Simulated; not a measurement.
# ZrO₂: the best doping with electrons

ZrO₂ in the orthorhombic space group Pca2₁, a = 5.257 Å, b = 5.050 Å and c = 5.070 Å, at 300 K. Bands from the unnamed code (PBEsol, 8 × 10 × 10 k-points) were interpolated to a fine mesh. The curves assume rigid bands and one relaxation time τ for all carriers.

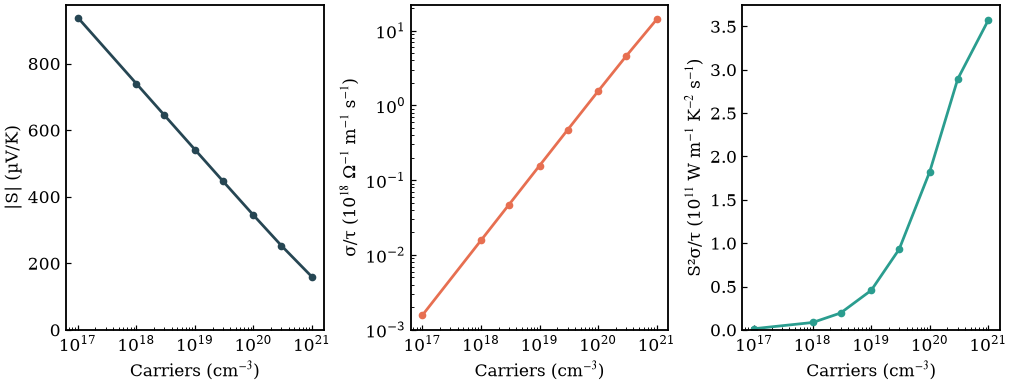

|S| falls with doping while the conductivity rises, so their combination S²σ has a best doping. Here S²σ/τ still rises at 10²¹ cm⁻³, the heaviest doping shown, where |S| is 159 µV/K. To turn this into a power factor one needs τ, which these bands don't give: with τ = 10 fs it would be 36 µW cm⁻¹ K⁻². Whether the crystal can be doped that far is another question. Spin–orbit coupling is left out. ZrO₂ normally takes another structure (P2₁/c).

Values given without a source come from calculations.

Wall times in the study that this comes from, which may hold more runs than are used here (unnamed code, PBEsol, ZrO2, 12 atoms, k-mesh 4×4×4, cutoff 600 eV), all on 4 threads of Arm Neoverse V1, shared host:

| run | dense mesh | runs | wall time |
| --- | --- | --- | --- |
| SCF | – | 1 | 9.7 s |
| cell relaxation | – | 2 | 43 to 73 s each |
| SCF, dense-mesh levels and bands, from a saved state | 8×10×10 | 1 | 1.8 min |
| SCF and states at listed k-points, from a saved state | – | 3 | 17 s to 1.8 min each |

Each time is that of one step. Some steps read the files of earlier runs, which need not all be listed here.
